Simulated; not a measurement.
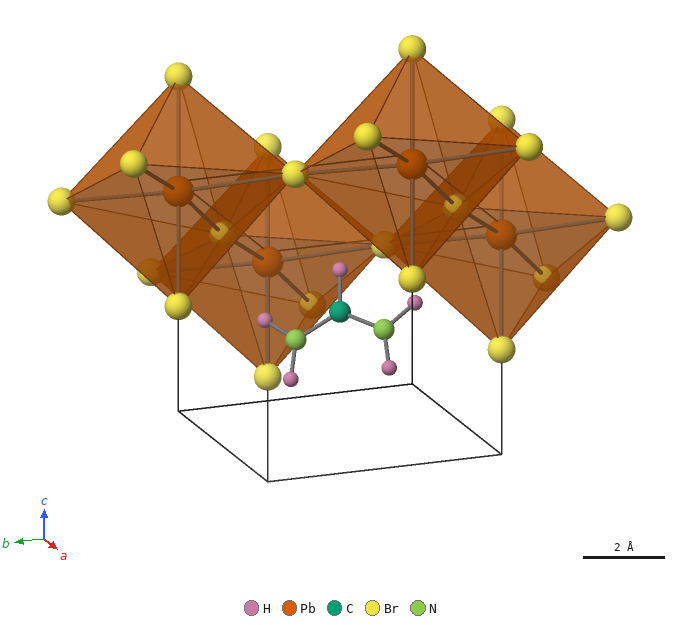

Figure 1. The input geometry (polyhedral view of the cell of the calculation, seen at an oblique angle; polyhedra are completed across the faces of the cell).

**PbH₅CBr₃N₂: single-point calculation**

System: PbH₅CBr₃N₂ (Pmm2, 12 atoms in the cell).
Method: DFT PBEsol, scalar-relativistic, plane waves, PAW, no spin polarisation.

The structure derives from a Materials Project entry. Figures and captions count atoms from 1; the log counts them from 0 in places.

## Input file
```yaml
crystal:
  lattice:
    - [6.159407, 0.0, 0.0]
    - [0.0, 6.19973, 0.0]
    - [0.0, 0.0, 5.96885]
  atoms:
    - { symbol: H, position: [0.5, 0.710345, 0.257929] }
    - { symbol: H, position: [0.5, 0.289655, 0.257929] }
    - { symbol: H, position: [0.5, 0.5, 0.709226] }
    - { symbol: H, position: [0.5, 0.179218, 0.527662] }
    - { symbol: H, position: [0.5, 0.820782, 0.527662] }
    - { symbol: Pb, position: [0.0, 0.0, 0.955738] }
    - { symbol: C, position: [0.5, 0.5, 0.526531] }
    - { symbol: Br, position: [0.0, 0.5, 0.971698] }
    - { symbol: Br, position: [0.0, 0.0, 0.457121] }
    - { symbol: Br, position: [0.5, 0.0, 0.922531] }
    - { symbol: "N", position: [0.5, 0.311665, 0.427242] }
    - { symbol: "N", position: [0.5, 0.688335, 0.427242] }
basis:
  ecutwfc: 420
kpoints:
  mp_grid: { grid: [4, 4, 4] }
hamiltonian:
  xc: pbesol
scf:
  occupations: { method: gaussian, width: 0.1 }
output:
  forces: true
  stress: true
  eigenvalues: true
```

Machine: 4 threads of AMD EPYC (Zen 3), 24 GiB of memory available, shared host.

Command:
```bash
dft run input.yaml --threads 4 --pin off --max-ram 12288MiB --backend cpu --events-out ev --progress --plain --runs-dir out
```

## Output
```
Engine: dft, x86_64-unknown-linux-gnu
Pseudopotentials: kind: paw
Pseudopotential: H, paw, valence charge 1, recommended cutoff 420 eV (normal), H.paw
Pseudopotential: Pb, paw, valence charge 14, recommended cutoff 420 eV (normal), Pb.paw
Pseudopotential: C, paw, valence charge 4, recommended cutoff 420 eV (normal), C.paw
Pseudopotential: Br, paw, valence charge 7, recommended cutoff 420 eV (normal), Br.paw
Pseudopotential: N, paw, valence charge 5, recommended cutoff 420 eV (normal), N.paw
Functional definition: PBEsol
  exchange = pbesol_x
  correlation = pbesol_c
Crystal: 12 atoms, lattice volume = 227.930 Å³
Basis set: ecut = 420 eV, 4463 PW (Γ), exchange–correlation on 90×90×80 points (8 copies of the dense FFT grid, shifted against one another)
Bands: 39, of which v1, the nominal top of the filled ones, is band 27 counted from 1 (26 counted from 0)
Symmetry: 4 space group operations
Space group: Pmm2 (ITA 25), of the structure as read, at distance tolerance 6.1e-5 Å
k-points: 27 of 64 (time reversal used)
Non-local potential: H, projectors of the file, l = 0: 2, l = 1: 1
Non-local potential: Pb, projectors of the file, l = 0: 2, l = 1: 2, l = 2: 2, l = 3: 2
Non-local potential: C, projectors of the file, l = 0: 2, l = 1: 2, l = 2: 1
Non-local potential: Br, projectors of the file, l = 0: 2, l = 1: 2, l = 2: 2
Non-local potential: N, projectors of the file, l = 0: 2, l = 1: 2, l = 2: 1
PAW form: soft (Blöchl's): semilocal exchange-correlation on the pseudo side does not see the compensation charge
PAW frozen core: Pb, regenerated for the run's functional, and the local potential with it (the file was generated under x = pbe(κ = 0.804, μ = 0.2195149727645171), c = pbe(β = 0.06672455060314922))
PAW frozen core: C, regenerated for the run's functional, and the local potential with it (the file was generated under x = pbe(κ = 0.804, μ = 0.2195149727645171), c = pbe(β = 0.06672455060314922))
PAW frozen core: Br, regenerated for the run's functional, and the local potential with it (the file was generated under x = pbe(κ = 0.804, μ = 0.2195149727645171), c = pbe(β = 0.06672455060314922))
PAW frozen core: N, regenerated for the run's functional, and the local potential with it (the file was generated under x = pbe(κ = 0.804, μ = 0.2195149727645171), c = pbe(β = 0.06672455060314922))
PAW one-centre angular grid: H, 110 points (default); XC on 64 Gauss nodes
PAW one-centre angular grid: Pb, 590 points (default); XC on 64 Gauss nodes
PAW one-centre angular grid: C, 110 points (default); XC on 64 Gauss nodes
PAW one-centre angular grid: Br, 110 points (default); XC on 64 Gauss nodes
PAW one-centre angular grid: N, 110 points (default); XC on 64 Gauss nodes
Initial density: superposition of atomic densities (neutral atoms: chi_scale 0, normalization atom), corrected by the library's trained network
Initial wavefunctions: pseudopotential atomic-orbital guess
Functional: x = pbesol(κ = 0.804, μ = 0.12345679012345678), c = pbesol(β = 0.046)
SCF iter   1: F=—  HF=-21052.095669 eV  |F-HF|=—  |Δ(HF+E_count)|=         —  Δρ=4.17e-3  dr2=5.41e-2  ethr=1.77e-3  ⟨swp⟩=9.1  Hψ=5994  notcnv=0  defer=21
preconditioner: auto → Resta (q_TF=auto, 2.146 Å⁻¹)  ε∞=2.6  [insulator: Δε(μ)=1.662 eV  Ē_g=14.076 eV  σ=0.100 eV  W_gap=1.00  n_scr=32 (ndim 8)  ℏωp=17.7 eV  f_vac=0.097  D(μ)=0.00/eV (n_scr^D=0)  ε∞_Penn≈2.6]
SCF iter   2: F=—  HF=-21052.082089 eV  |F-HF|=—  |Δ(HF+E_count)|=   1.36e-2  Δρ=1.86e-3  dr2=1.09e-2  ethr=1.00e-4  ⟨swp⟩=2.1  Hψ=1559  notcnv=0  defer=30
SCF iter   3: F=—  HF=-21052.079602 eV  |F-HF|=—  |Δ(HF+E_count)|=   2.49e-3  Δρ=4.83e-4  dr2=1.12e-3  ethr=2.01e-5  ⟨swp⟩=2.2  Hψ=1338  notcnv=0
automatic band count: iteration 3 solves 34 bands in place of 39: the levels show a gap, and the empty bands left out lie too high to hold charge; the band table lists the bands solved (type scf.n_extra_bands for more)
SCF iter   4: F=—  HF=-21052.079669 eV  |F-HF|=—  |Δ(HF+E_count)|=   6.75e-5  Δρ=2.83e-4  dr2=1.82e-4  ethr=2.08e-6  ⟨swp⟩=2.0  Hψ=1589  notcnv=0
SCF iter   5: F=—  HF=-21052.079694 eV  |F-HF|=—  |Δ(HF+E_count)|=   2.51e-5  Δρ=9.20e-5  dr2=2.48e-5  ethr=3.36e-7  ⟨swp⟩=2.0  Hψ=1492  notcnv=0
SCF iter   6: F=—  HF=-21052.079671 eV  |F-HF|=—  |Δ(HF+E_count)|=   2.30e-5  Δρ=1.79e-5  dr2=1.30e-6  ethr=4.59e-8  ⟨swp⟩=2.0  Hψ=1593  notcnv=0  defer=1
SCF iter   7: F=—  HF=-21052.079674 eV  |F-HF|=—  |Δ(HF+E_count)|=   2.76e-6  Δρ=4.76e-6  dr2=1.23e-7  ethr=2.41e-9  ⟨swp⟩=2.0  Hψ=1357  notcnv=0  defer=1
SCF iter   8: F=-21052.079674 eV  HF=-21052.079674 eV  |F-HF|=1.56e-8  |Δ(HF+E_count)|=   2.55e-7  Δρ=1.86e-6  dr2=1.53e-8  ethr=1.85e-10  ⟨swp⟩=11.1  Hψ=4214  notcnv=0
SCF 1 converged in 8 iterations: F = -21052.079674 eV  dr2 = 1.53e-8
  greatest PAW one-centre occupation: 0.982 electrons in one spin orbital (limit 2), on the Pb atom at site 5 (counted from 0), in its partial waves of l = 2
SCF converged after 8 iterations
Free energy (F): -21052.079674 eV
Harris-Foulkes:  -21052.079674 eV  (|F-HF|=1.56e-8)
Internal energy: -21052.079674 eV  (E = F + TS)
E sigma→0 (E₀):  -21052.079674 eV
Fermi energy:    2.711605 eV
--- Per-component energies (eV) ---
  E_band       = -375.310262
  E_kinetic    = 1105.024131
  E_local      = -3457.219270  (includes V_loc(G=0)·N_el)
  E_nonlocal   = 691.882735
  E_hartree    = 1203.302879
  E_xc         = -1209.098904
  E_vxc        = -705.355858  (∫ρ·V_xc dr)
  E_paw        = -17206.448910  (= ΣΔE_a)
  E_vpaw       = -416.243206  (= ΣTr[D̂ρ^β])
  E_aug_tail   = -0.005999  (compensation charges beyond the density's cutoff)
  E_ewald      = -2179.932562
  E_core_change = 0.416226  (= ΣΔE_core)
  E_smearing   = -0.000000  (= −TS)
  E_closure    = 0.000000  (closes the sum)
  Σ components = -21052.079674   (vs F -21052.079674, Δ=0.00e0)
--- Forces (eV/Å), atoms counted from 1 ---
  atom   1  H      0.00000000     0.02019687    -0.19146363
  atom   2  H     -0.00000000    -0.02019687    -0.19146363
  atom   3  H      0.00000000     0.00000000     0.17089969
  atom   4  H      0.00000000    -0.16216829     0.15772124
  atom   5  H      0.00000000     0.16216829     0.15772124
  atom   6  Pb     0.00000000     0.00000000    -0.02660556
  atom   7  C      0.00000000     0.00000000    -0.31688075
  atom   8  Br     0.00000000     0.00000000    -0.01892971
  atom   9  Br     0.00000000     0.00000000    -0.00291560
  atom  10  Br     0.00000000     0.00000000    -0.02519933
  atom  11  N      0.00000000     0.37879412     0.14357168
  atom  12  N      0.00000000    -0.37879412     0.14357168
  max |Σ_I F_I| component: 2.73e-5 eV/Å
--- Stress (GPa, compression-positive) ---
       -0.955434       0.000000       0.000000
        0.000000      -1.149020       0.000000
        0.000000       0.000000      -0.550709
  P = ⅓ Tr σ = -0.8851 GPa (-8.851 kbar)
--- Band table (eV; the first three rows and the last of 27) ---
  k-point 0: bands = ["-18.2723", "-16.0839", "-14.6444", "-14.5796", "-14.5457", "-14.5420", "-14.4967", "-12.4100", "-11.6163", "-11.2814", "-10.0243", "-8.2752", "-7.5645", "-5.5941", "-4.9306", "-4.2468", "-3.7535", "-1.7792", "-1.5780", "-1.3111", "-0.4578", "-0.2151", "-0.1098", "0.5224", "0.7157", "0.8011", "0.9138", "5.1858", "5.6369", "6.9768", "7.0277", "7.3207", "7.7629", "7.9705"]
  k-point 1: bands = ["-18.2712", "-16.0834", "-14.6379", "-14.5657", "-14.5457", "-14.5424", "-14.4970", "-12.3928", "-11.6291", "-11.3199", "-10.0392", "-8.2636", "-7.5707", "-5.6019", "-5.2884", "-4.1922", "-3.7409", "-1.7516", "-1.2385", "-0.8528", "-0.4557", "-0.0551", "-0.0402", "0.4336", "0.7045", "0.7097", "0.8861", "5.2335", "5.7974", "6.2833", "6.7824", "7.0623", "7.0907", "8.2066"]
  k-point 2: bands = ["-18.2702", "-16.0830", "-14.6335", "-14.5492", "-14.5457", "-14.5427", "-14.4974", "-12.3727", "-11.6483", "-11.3555", "-10.0539", "-8.2533", "-7.5773", "-5.6097", "-5.5592", "-4.1357", "-3.7282", "-1.7224", "-1.1593", "-0.6211", "-0.4538", "0.0021", "0.3478", "0.5997", "0.6553", "0.7005", "1.0883", "4.5954", "5.2786", "6.1151", "6.6485", "6.8993", "7.0478", "7.9203"]
  k-point 26: bands = ["-18.2522", "-16.1325", "-14.5889", "-14.5466", "-14.5435", "-14.5326", "-14.4978", "-12.3877", "-11.6398", "-11.3896", "-9.9588", "-8.1177", "-7.6044", "-6.3449", "-5.9848", "-4.0976", "-3.7190", "-0.6589", "-0.5156", "-0.5022", "-0.0989", "0.2275", "0.4489", "0.6310", "0.8106", "1.2118", "1.8741", "3.5491", "3.6685", "3.9551", "5.2598", "7.2498", "8.2215", "8.4329"]
```

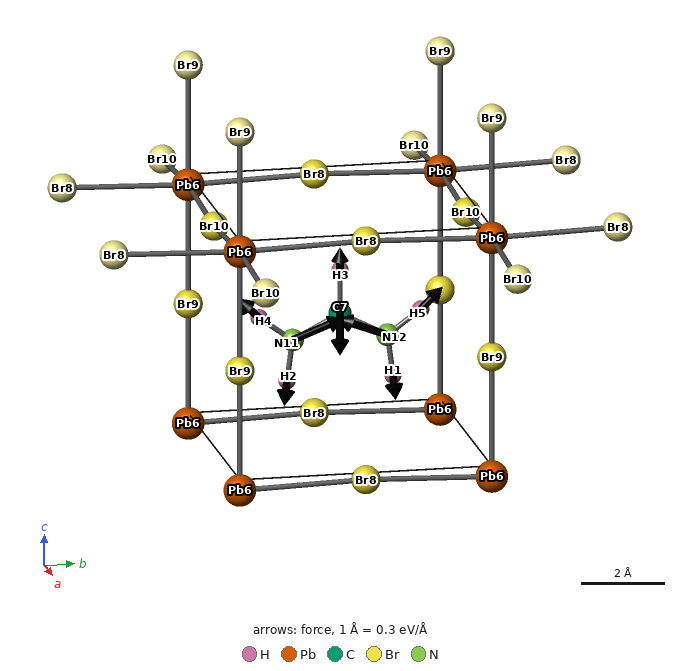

Figure 2. Forces on the atoms as black arrows (ball-and-stick view of the cell of the calculation, seen slightly off an axis; neighbours outside the cell are drawn fainter; atoms are numbered from 1 in the order of the input); the smallest are left out. The largest act on N11, N12 (0.41 eV/Å); C7 (0.32 eV/Å); H4, H5 (0.23 eV/Å); H1, H2 (0.19 eV/Å), among others. The geometry is not a stationary point of this energy.

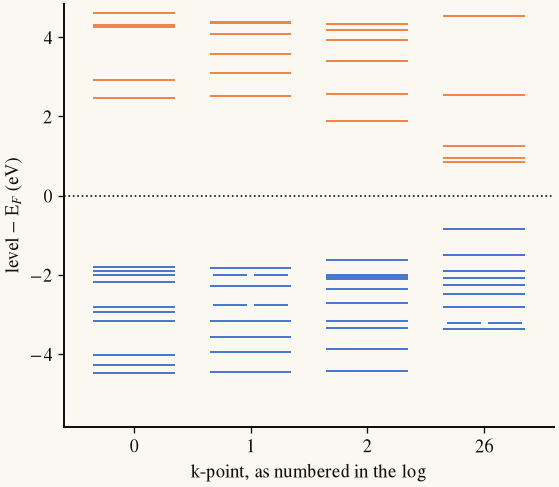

Figure 3. Kohn–Sham levels near the Fermi level (dotted) at the few k-points that the log prints; levels within 0.02 eV of each other stand side by side. Among these points the highest filled and lowest empty levels are 1.68 eV apart, which is the gap on the mesh.

## Key numbers

```csv
quantity,value
outcome,converged
space group (tolerance 0.01 Å),Pmm2 (25)
electrons treated,54
free energy,−21052.0797 eV
Fermi energy,2.712 eV
gap on the k-point mesh,1.67 eV
pressure,−0.89 GPa
largest force (length of the vector),0.405 eV/Å
wall time,3.9 s (CPU time 15 s)
peak memory,0.67 GiB
```

## Notes

Spin–orbit coupling is left out, which matters for Pb.
